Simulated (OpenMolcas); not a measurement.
Run report: V⁴⁺, multiconfigurational calculation

- system: V⁴⁺, among 6 point charges of −2.2 e at 2.06 Å, octahedron (Oh), whose field is part of the energies.
- method: state-averaged CASSCF, active space 1 electron in the shell 3d, basis ANO-RCC-VTZP, DKH2 scalar Hamiltonian, spin-orbit coupling by RASSI with atomic mean-field integrals (OpenMolcas)

## The program's output (extracts)
```
--- SEWARD ---
Basis set label: V.ANO-RCC...6S5P3D2F1G.

      Electronic valence basis set:
      ------------------
      Associated Effective Charge  23.000000 au
      Associated Actual Charge     23.000000 au
      Nuclear Model: Point charge

      Shell  nPrim  nBasis  Cartesian Spherical Contaminant
         s      21       6        X
         p      15       5        X
         d      10       3                 X
         f       6       2                 X
         g       4       1                 X
                  Relativistic Douglas-Kroll-Hess integrals:
                    - DKH order of Hamiltonian: 2
                    - DKH order of Properties : 0
                  Atomic mean-field integrals
--- RASSCF ---
Wave function specifications:
      -----------------------------

      Number of closed shell electrons          18
      Number of electrons in active shells       1
      Max number of holes in RAS1 space          0
      Max nr of electrons in RAS3 space          0
      Number of inactive orbitals                9
      Number of active orbitals                  5
      Number of secondary orbitals              45
      Spin quantum number                      0.5
      State symmetry                             1
Orbital specifications:
      -----------------------

      Symmetry species                           1   2
                                                ag  au
      Frozen orbitals                            0   0
      Inactive orbitals                          3   6
      Active orbitals                            5   0
      RAS1 orbitals                              0   0
      RAS2 orbitals                              5   0
      RAS3 orbitals                              0   0
      Secondary orbitals                        22  23
      Deleted orbitals                           0   0
      Number of basis functions                 30  29
      Number of CSFs                             5
      Number of root(s) required                 5
      Iter CI   SX   CI       RASSCF       Energy    max ROT     max BLB   max BLB  Level Ln srch  Step   QN
          iter iter root      energy       change     param      element    value   shift minimum  type update
 Nr of preliminary CI iterations:   1
        1   1   10    0  -957.97918360    0.00E+00   2.53E-01*   5  11 2 -5.29E-01*  0.56   0.00    SX    NO
        2   1    9    0  -958.25189526   -2.73E-01*  5.35E-02    5  14 2 -7.59E-02*  0.70   0.00    SX    NO
        3   1    8    0  -958.26050183   -8.61E-03*  1.44E-02    5  14 2 -1.56E-02*  0.70   0.00    SX    NO
        4   1    7    0  -958.26100202   -5.00E-04* -3.58E-03    6  15 2 -4.37E-03*  0.71   0.00    SX    NO
        5   1    7    0  -958.26103654   -3.45E-05*  1.31E-03    3  11 1 -1.17E-03*  0.71   1.38    QN   YES
        6   1    6    0  -958.26103942   -2.88E-06* -4.30E-05    3   9 1 -5.89E-05   0.71   1.01    QN   YES
        7   1    5    0  -958.26103943   -7.16E-09   1.26E-05    3   9 1 -1.66E-05   0.71   1.32    QN   YES
      Convergence after  7 iterations
        8   1    5    0  -958.26103943   -5.38E-10   1.26E-05    5  14 2  1.18E-06   0.71   1.32    QN   YES
      Natural orbitals and occupation numbers for root  1
      sym 1:   0.000000   1.000000   0.000000   0.000000   0.000000
      Natural orbitals and occupation numbers for root  2
      sym 1:   0.000000   0.000000  -0.000000   1.000000   0.000000
      Natural orbitals and occupation numbers for root  3
      sym 1:   1.000000   0.000000  -0.000000   0.000000   0.000000
::    RASSCF root number  1 Total energy:   -958.26790496
::    RASSCF root number  2 Total energy:   -958.26790496
::    RASSCF root number  3 Total energy:   -958.26790496
::    RASSCF root number  4 Total energy:   -958.25074113
::    RASSCF root number  5 Total energy:   -958.25074113
--- RASSI ---
SPIN-FREE ENERGIES:
  (Shifted by EMIN (a.u.) =       -958.2679049629)

 SF State       Relative EMIN(au)   Rel lowest level(eV)    D:o, cm**(-1)      L_eff

     1             0.0000000000        0.0000000000              0.0000         2.0
     2             0.0000000000        0.0000000000              0.0000         2.0
     3             0.0000000000        0.0000000000              0.0000         2.0
     4             0.0171638297        0.4670515988           3767.0252         2.0
     5             0.0171638297        0.4670515988           3767.0252         2.0
     Dipole printing threshold changed to   1.00000000E+00
Eigenvalues of complex Hamiltonian:
   -----------------------------------
  (Shifted by EMIN (a.u.) =       -958.2679049629)

 SO State       Relative EMIN(au)   Rel lowest level(eV)    D:o, cm**(-1)     J-value

     1            -0.0006511618        0.0000000000              0.0000         1.0
     2            -0.0006511618        0.0000000000              0.0000         1.0
     3            -0.0006511618        0.0000000000              0.0000         1.8
     4            -0.0006511618        0.0000000000              0.0000         1.8
     5             0.0010946575        0.0475061631            383.1630         2.0
     6             0.0010946575        0.0475061631            383.1630         2.0
     7             0.0172676627        0.4875960523           3932.7274         1.2
     8             0.0172676627        0.4875960523           3932.7274         1.2
     9             0.0172676627        0.4875960523           3932.7274         2.2
    10             0.0172676627        0.4875960523           3932.7274         2.2
Weights of the five most important spin-orbit-free states for each spin-orbit state.

 SO State  Total energy (au)           Spin-free states, spin, and weights
 -------------------------------------------------------------------------------------------------------
    1        -0.000651       3 0.5  0.6627    1 0.5  0.1658    2 0.5  0.1657    5 0.5  0.0058    4 0.5  0.0000
    2        -0.000651       3 0.5  0.6627    1 0.5  0.1658    2 0.5  0.1657    5 0.5  0.0058    4 0.5  0.0000
    3        -0.000651       2 0.5  0.4971    1 0.5  0.4970    4 0.5  0.0058    3 0.5  0.0001    5 0.5  0.0000
    4        -0.000651       2 0.5  0.4971    1 0.5  0.4970    4 0.5  0.0058    3 0.5  0.0001    5 0.5  0.0000
    5         0.001095       3 0.5  0.3333    1 0.5  0.3333    2 0.5  0.3333    5 0.5  0.0000    4 0.5  0.0000
    6         0.001095       3 0.5  0.3333    1 0.5  0.3333    2 0.5  0.3333    5 0.5  0.0000    4 0.5  0.0000
    7         0.017268       5 0.5  0.9942    3 0.5  0.0039    1 0.5  0.0010    2 0.5  0.0010    4 0.5  0.0000
    8         0.017268       5 0.5  0.9942    3 0.5  0.0039    1 0.5  0.0010    2 0.5  0.0010    4 0.5  0.0000
    9         0.017268       4 0.5  0.9942    2 0.5  0.0029    1 0.5  0.0029    3 0.5  0.0000    5 0.5  0.0000
   10         0.017268       4 0.5  0.9942    2 0.5  0.0029    1 0.5  0.0029    3 0.5  0.0000    5 0.5  0.0000
 -------------------------------------------------------------------------------------------------------
```

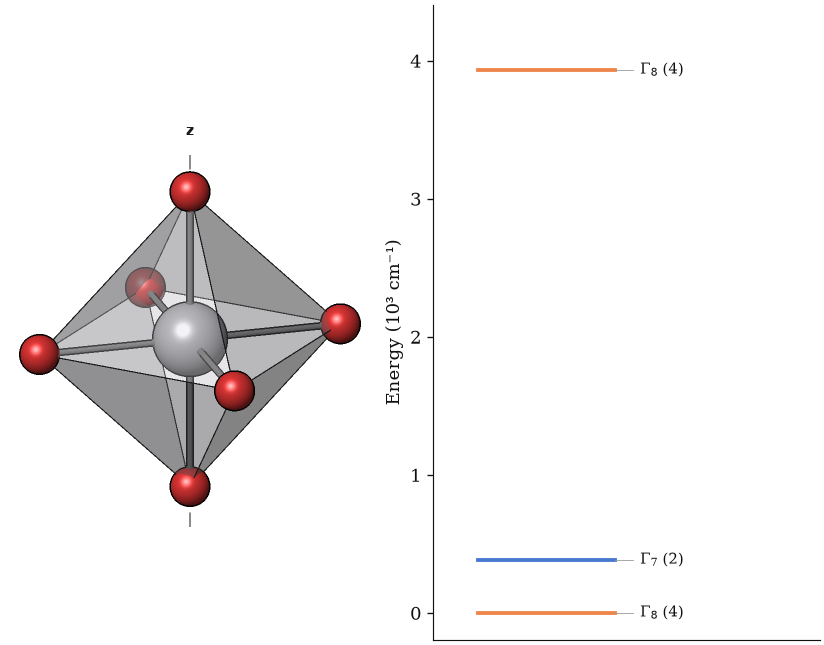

Fig. 1: V⁴⁺ (3d) among 6 point charges of −2.2 e at 2.06 Å, arranged as: octahedron (Oh), with its levels. Labels give the representation in O, Td, D4 or D3 as the site allows (double group for half-integer spin) where it could be assigned and, in brackets, the degeneracy; spin-free states, where drawn, share the zero of the spin-orbit levels. The ground level is Γ₈, 4-fold degenerate, 100 % from states of spin multiplicity 2. The next level lies at 383 cm⁻¹ (Γ₇).

## Input
```
&GATEWAY
Coord
1

V 0.0 0.0 0.0
Basis=ANO-RCC-VTZP
Group=XYZ
NoMove
AngMom=0.0 0.0 0.0
AMFI
XField
3 Angstrom 0
2.060000 0.000000 0.000000 -2.200000
0.000000 2.060000 0.000000 -2.200000
0.000000 0.000000 2.060000 -2.200000
&SEWARD
&RASSCF
FileOrb=start.orb
Symmetry=1
Spin=2
nActEl=1 0 0
Inactive=3 6
Ras2=5 0
CIRoot=5 5 1
SDav=5
CIMx=300
Iter=120 100
PrWF=0.3
OrbListing=Nothing
MaxOrb=0
>>> COPY $Project.JobIph JOB001
&RASSI
NrOfJobIphs=1 5
1 2 3 4 5
IphNames
JOB001
EJob
SpinOrbit
DIPRint=1.0
SOCoupling=1000.0
Subsets=2
Property=9
'ANGMOM' 1 'ANGMOM' 2 'ANGMOM' 3 'MLTPL  1' 1 'MLTPL  1' 2 'MLTPL  1' 3
'AMFI' 1 'AMFI' 2 'AMFI' 3
SOProperty=3
'ANGMOM' 1 'ANGMOM' 2 'ANGMOM' 3
```

The file start.orb holds starting orbitals from an earlier step. A driver script formed the levels outside the program, from RASSI's spin-orbit matrix and the active-space energies, averaged over the components of each term or state.

## Results in brief

- outcome: converged
- energy of the lowest spin-free term: −958.26790 hartree
- energy of the lowest spin-orbit level: −958.26856 hartree
- largest spread among components of a term: 0.0 cm⁻¹
- hardware: 1 CPU thread, shared host
- wall time: 1.1 s

## Notes

Caveats: point charges lack covalency, field too small at true ligand charges.
